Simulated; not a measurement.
# Geometry relaxation, with input and output: Ru6Si (part 1 of 2)

- system: Ru6Si (slab, 7 atoms in the cell)
- method: DFT PBE, scalar-relativistic, plane waves, PAW, PAW set soft_1, no spin polarisation

The structure derives from an entry of the Crystallography Open Database. The input holds or restrains some coordinates. Forces given for the steps count only the free coordinates.

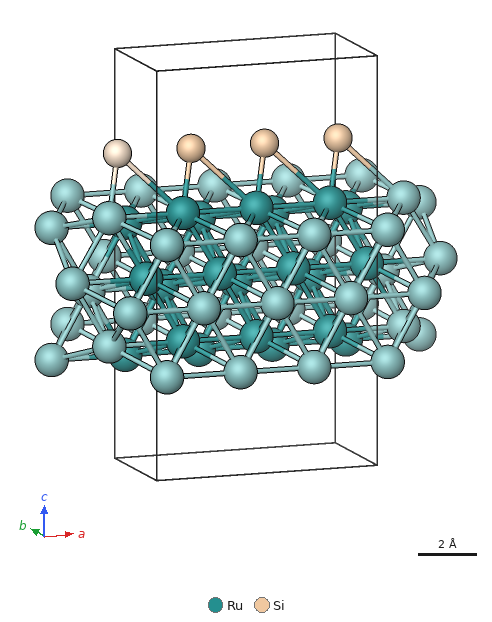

Figure 1. The starting structure (ball-and-stick view of the 3 × 1 repeat of the cell, with the vacuum cut short, seen slightly off an axis; neighbours outside the cell are drawn fainter). An atom can appear more than once, as a periodic image.

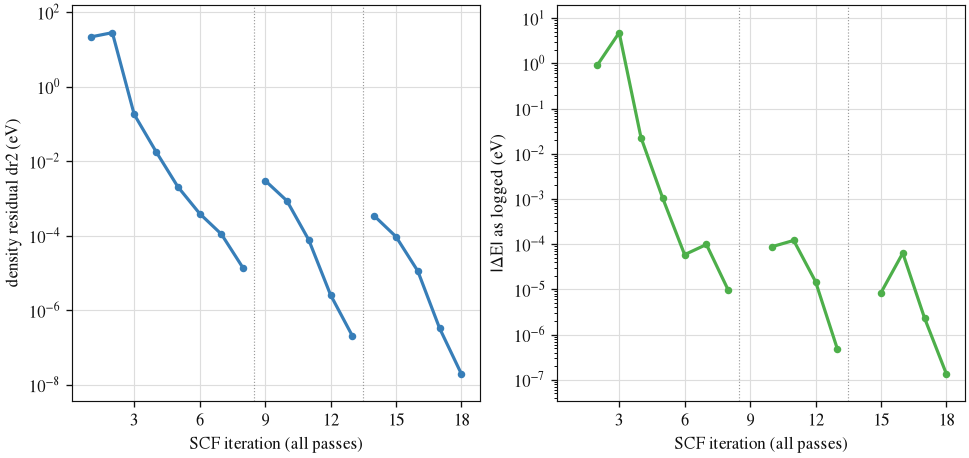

Figure 2. Convergence of the self-consistent field: density residual dr2 and size of the energy change against the SCF iteration. The dotted lines part the SCF passes of the relaxation: geometry steps, rejected trials and re-solves on a re-selected basis. The passes take 8, 5 and 5 iterations.

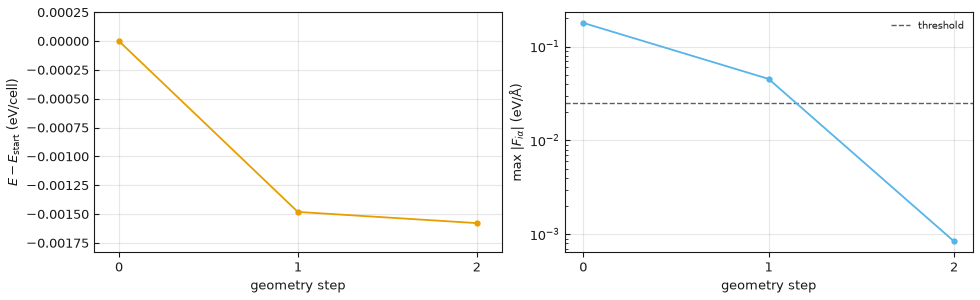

Figure 3. Progress of the restrained relaxation, step by step (the first geometry is step 0 here and step 1 in the log).

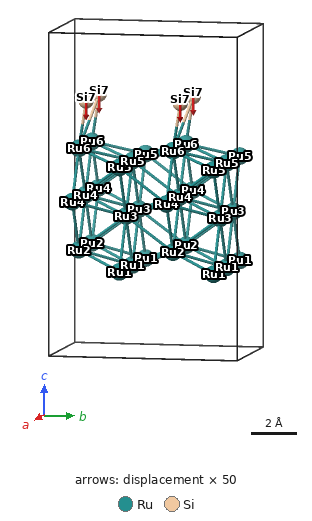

Figure 4. The starting structure with the displacements as red arrows, magnified 50 times (ball-and-stick view of the 2 × 2 repeat of the cell, with the vacuum cut short, seen slightly off an axis). Si7 moves most: 0.017 Å. Ru stays in place. The lattice vectors keep their values. Distances before and after: Ru6–Si7 2.270 → 2.254 Å. After 2 geometry steps the energy has fallen by 1.6 meV per cell of the calculation. The largest force component goes from 0.18 to 0.00084 eV/Å. (Atoms are counted from 1 in the order of the input.)

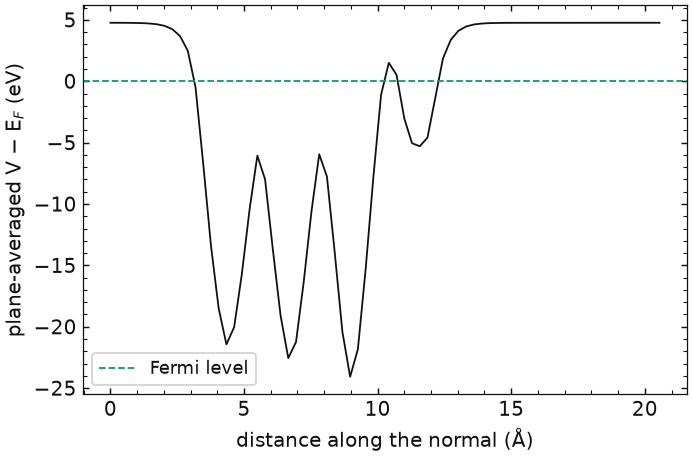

Figure 5. Plane average of the electrostatic potential energy of an electron across the cell, from the Fermi level. The vacuum level lies 4.76 eV above the Fermi level.

The input that produced these results follows, with the program's output.

### Input file
```yaml
crystal:
  lattice:
    - [2.7197977462, 0.0, 0.0]
    - [0.0, 4.296659764, 0.0]
    - [0.0, 0.0, 20.8383397414]
  atoms:
    - { symbol: Ru, position: [0.0, 0.75, 0.191953872] }
    - { symbol: Ru, position: [0.5, 0.25, 0.2296314409] }
    - { symbol: Ru, position: [0.5, 0.75, 0.3049865786] }
    - { symbol: Ru, position: [0.0, 0.25, 0.3407382302] }
    - { symbol: Ru, position: [0.0, 0.75, 0.4168575075] }
    - { symbol: Ru, position: [0.5, 0.25, 0.4481326179] }
    - { symbol: Si, position: [0.6666666667, 0.35, 0.5528847371] }
basis:
  ecutwfc: 420
kpoints:
  mp_grid: { grid: [10, 6, 1] }
hamiltonian:
  xc: pbe
  pseudopotentials: { kind: paw, paw: { folder: soft_1 } }
scf:
  occupations: { method: gaussian, width: 0.1 }
output:
  forces: true
  eigenvalues: true
relax:
  adjacent_minimum: "off"
  f_tol: 0.025
  max_steps: 16
  constraints: [{ sites: [0, 1, 2, 3, 4, 5] }, { sites: [6], fix: xy }]
efield:
  axis: 3
  dipole_correction: true
  ramp_width: 0.04
```

Launched with:
```bash
dft run input.yaml --threads 4 --pin off --max-ram 12288MiB --backend cpu --events-out ev --progress --plain --runs-dir out
```

### The program's output
```
Engine: dft, x86_64-unknown-linux-gnu
Pseudopotentials: kind: paw
Pseudopotential: Ru, paw, valence charge 16, recommended cutoff 420 eV (normal), [file]
Pseudopotential: Si, paw, valence charge 4, recommended cutoff 420 eV (normal), [file]
Functional definition: PBE
  parameter kappa = 0.804
  parameter beta = 0.06672455060314922
  exchange = pbe_x(kappa = kappa, mu = beta*pi^2/3)
  correlation = pbe_c(beta = beta)
Crystal: 7 atoms, lattice volume = 243.518 Å³
Basis set: ecut = 420 eV, 4775 PW (Γ), exchange–correlation on 40×60×288 points (8 copies of the dense FFT grid, shifted against one another)
Bands: 60, of which v1, the nominal top of the filled ones, is band 50 counted from 1 (49 counted from 0)
Symmetry: 1 space group operations
Space group: P1 (ITA 1), of the structure as read, at distance tolerance 6.2e-5 Å
k-points: 32 of 60 (time reversal used)
Non-local potential: Ru, projectors of the file, l = 0: 3, l = 1: 2, l = 2: 2, l = 3: 1
Non-local potential: Si, projectors of the file, l = 0: 2, l = 1: 2, l = 2: 1
PAW form: soft (Blöchl's): semilocal exchange-correlation on the pseudo side does not see the compensation charge
PAW one-centre angular grid: Ru, 590 points (default); XC on 64 Gauss nodes
PAW one-centre angular grid: Si, 110 points (default); XC on 64 Gauss nodes
Initial density: superposition of atomic densities (neutral atoms: chi_scale 0, normalization atom)
Initial wavefunctions: pseudopotential atomic-orbital guess
Functional: x = pbe(κ = 0.804, μ = 0.2195149727645171), c = pbe(β = 0.06672455060314922)
SCF iter   1: F=—  HF=-35907.740080 eV  |F-HF|=—  |Δ(HF+E_count)|=         —  Δρ=6.78e-2  dr2=2.16e1  ethr=3.10e-3  p=-0.000 e·Å  D=-9.95e-7 V/Å  ΔV_dip=0.00 eV  dr2_dipole=2.35e0  V_vac-E_F(+/−)=5.88/5.88 eV  ⟨swp⟩=9.1  Hψ=8319  notcnv=0
efield: sawtooth ramp at fractional position 0.8524 (placed from the atoms, in the widest stretch of the axis that holds none; the zero of the levels goes with the place), width 0.0400; the density the first Hamiltonian is built on has a dipole p = -0.000 e·Å; the dipole correction subtracts the counter field D = -9.95e-7 V/Å, which shifts the + side's vacuum level by +0.00 eV against the − side's; the planar-averaged density in the ramp window peaks in size at 1.9e-6 e/Å³
preconditioner: auto → LDOS  [metal: Δε(μ)=0.011 eV  Ē_g=4.754 eV  σ=0.100 eV  W_gap=0.06  n_scr=46 (ndim 8)  ℏωp=17.2 eV  f_vac=0.494  D(μ)=5.46/eV (n_scr^D=30)  β→1.0]
SCF iter   2: F=—  HF=-35908.656034 eV  |F-HF|=—  |Δ(HF+E_count)|=   9.16e-1  Δρ=7.39e-2  dr2=2.82e1  ethr=3.10e-3  p=0.004 e·Å  D=3.19e-3 V/Å  ΔV_dip=-0.07 eV  dr2_dipole=4.07e0  V_vac-E_F(+/−)=4.39/4.46 eV  ⟨swp⟩=3.8  Hψ=5225  notcnv=0  defer=65
SCF iter   3: F=—  HF=-35903.871379 eV  |F-HF|=—  |Δ(HF+E_count)|=    4.78e0  Δρ=6.13e-3  dr2=1.81e-1  ethr=3.10e-3  p=0.015 e·Å  D=1.14e-2 V/Å  ΔV_dip=-0.24 eV  dr2_dipole=9.48e-2  V_vac-E_F(+/−)=4.79/5.03 eV  ⟨swp⟩=3.0  Hψ=4386  notcnv=0  defer=64
SCF iter   4: F=—  HF=-35903.848499 eV  |F-HF|=—  |Δ(HF+E_count)|=   2.29e-2  Δρ=2.40e-3  dr2=1.82e-2  ethr=1.81e-4  p=0.004 e·Å  D=2.69e-3 V/Å  ΔV_dip=-0.06 eV  dr2_dipole=1.44e-3  V_vac-E_F(+/−)=4.83/4.89 eV  ⟨swp⟩=2.5  Hψ=3912  notcnv=0  defer=64
SCF iter   5: F=—  HF=-35903.847466 eV  |F-HF|=—  |Δ(HF+E_count)|=   1.03e-3  Δρ=7.47e-4  dr2=2.07e-3  ethr=1.82e-5  p=0.003 e·Å  D=2.11e-3 V/Å  ΔV_dip=-0.04 eV  dr2_dipole=1.14e-4  V_vac-E_F(+/−)=4.78/4.82 eV  ⟨swp⟩=2.3  Hψ=3100  notcnv=0  defer=64
SCF iter   6: F=—  HF=-35903.847525 eV  |F-HF|=—  |Δ(HF+E_count)|=   5.86e-5  Δρ=3.48e-4  dr2=3.95e-4  ethr=2.07e-6  p=0.002 e·Å  D=1.52e-3 V/Å  ΔV_dip=-0.03 eV  dr2_dipole=4.77e-6  V_vac-E_F(+/−)=4.77/4.80 eV  ⟨swp⟩=3.4  Hψ=3918  notcnv=0  defer=64
SCF iter   7: F=—  HF=-35903.847623 eV  |F-HF|=—  |Δ(HF+E_count)|=   9.84e-5  Δρ=1.36e-4  dr2=1.10e-4  ethr=3.95e-7  p=0.001 e·Å  D=1.02e-3 V/Å  ΔV_dip=-0.02 eV  dr2_dipole=6.79e-8  V_vac-E_F(+/−)=4.76/4.78 eV  ⟨swp⟩=2.2  Hψ=2824  notcnv=0  defer=64
SCF iter   8: F=-35903.847626 eV  HF=-35903.847633 eV  |F-HF|=6.99e-6  |Δ(HF+E_count)|=   9.63e-6  Δρ=5.10e-5  dr2=1.34e-5  ethr=1.56e-8  p=0.001 e·Å  D=7.02e-4 V/Å  ΔV_dip=-0.01 eV  dr2_dipole=3.27e-8  V_vac-E_F(+/−)=4.76/4.77 eV  ⟨swp⟩=12.3  Hψ=10317  notcnv=0
SCF 1 converged in 8 iterations: F = -35903.847626 eV  dr2 = 1.34e-5
  greatest PAW one-centre occupation: 1.000 electrons in one spin orbital (limit 2), on the Ru atom at site 5 (counted from 0), in its partial waves of l = 0
relax step   1: F+E_penalty+E_count = -35903.84762612 eV  Δ(F+E_penalty+E_count) = +0.000e0 eV  max|allowed force component| = 1.788e-1 eV/Å  Δτ_max = 0.0000 Å  (8 SCF iters, dr2 threshold 1.56e-5 eV, accepted)
Initial density: handed on by an earlier stage of this run
Initial wavefunctions: those handed on with the density
iter 1 solved again at ethr=2.99e-6 eV; its pass at ethr=3.10e-3 eV (dr2=2.99e-3 eV) is discarded
SCF iter   1: F=—  HF=-35903.849331 eV  |F-HF|=—  |Δ(HF+E_count)|=         —  Δρ=5.15e-4  dr2=3.04e-3  ethr=2.99e-6  p=0.001 e·Å  D=7.02e-4 V/Å  ΔV_dip=-0.01 eV  dr2_dipole=8.84e-4  V_vac-E_F(+/−)=4.76/4.77 eV  ⟨swp⟩=2.0  Hψ=5043  notcnv=0  defer=32
efield: sawtooth ramp at fractional position 0.8524 (handed on by an earlier solve), width 0.0400; the density the first Hamiltonian is built on has a dipole p = 0.001 e·Å; the dipole correction subtracts the counter field D = 7.02e-4 V/Å, which shifts the + side's vacuum level by -0.01 eV against the − side's; the planar-averaged density in the ramp window peaks in size at 3.8e-6 e/Å³
preconditioner: auto → LDOS  [metal: Δε(μ)=0.036 eV  Ē_g=4.334 eV  σ=0.100 eV  W_gap=0.20  n_scr=46 (ndim 8)  ℏωp=17.2 eV  f_vac=0.503  D(μ)=6.85/eV (n_scr^D=36)  β→1.0]
SCF iter   2: F=—  HF=-35903.849243 eV  |F-HF|=—  |Δ(HF+E_count)|=   8.78e-5  Δρ=3.75e-4  dr2=8.69e-4  ethr=2.99e-6  p=0.001 e·Å  D=4.85e-4 V/Å  ΔV_dip=-0.01 eV  dr2_dipole=7.58e-5  V_vac-E_F(+/−)=4.76/4.77 eV  ⟨swp⟩=2.0  Hψ=2655  notcnv=0  defer=32
SCF iter   3: F=—  HF=-35903.849122 eV  |F-HF|=—  |Δ(HF+E_count)|=   1.21e-4  Δρ=1.18e-4  dr2=7.79e-5  ethr=8.69e-7  p=0.000 e·Å  D=2.89e-4 V/Å  ΔV_dip=-0.01 eV  dr2_dipole=1.24e-6  V_vac-E_F(+/−)=4.76/4.77 eV  ⟨swp⟩=2.0  Hψ=2772  notcnv=0  defer=32
SCF iter   4: F=—  HF=-35903.849107 eV  |F-HF|=—  |Δ(HF+E_count)|=   1.49e-5  Δρ=2.05e-5  dr2=2.60e-6  ethr=7.79e-8  p=0.000 e·Å  D=3.11e-4 V/Å  ΔV_dip=-0.01 eV  dr2_dipole=2.63e-7  V_vac-E_F(+/−)=4.76/4.77 eV  ⟨swp⟩=3.2  Hψ=3415  notcnv=0  defer=32
SCF iter   5: F=-35903.849107 eV  HF=-35903.849107 eV  |F-HF|=1.60e-7  |Δ(HF+E_count)|=   4.83e-7  Δρ=7.77e-6  dr2=2.06e-7  ethr=2.00e-9  p=0.000 e·Å  D=2.86e-4 V/Å  ΔV_dip=-0.01 eV  dr2_dipole=1.16e-8  V_vac-E_F(+/−)=4.76/4.76 eV  ⟨swp⟩=10.5  Hψ=8356  notcnv=0
SCF 2 converged in 5 iterations: F = -35903.849107 eV  dr2 = 2.06e-7
relax step   2: F+E_penalty+E_count = -35903.84910725 eV  Δ(F+E_penalty+E_count) = -1.481e-3 eV  max|allowed force component| = 4.524e-2 eV/Å  Δτ_max = 0.0131 Å  (5 SCF iters, dr2 threshold 2.00e-6 eV, accepted)
```

Cost: a run of the PBE relaxation behind this (7 atoms in its input) needed 14 s on 4 threads of Intel Xeon 6975P-C (Granite Rapids), with a peak memory of 0.81 GiB. The host was shared, so the time is rough. The program was a development build.
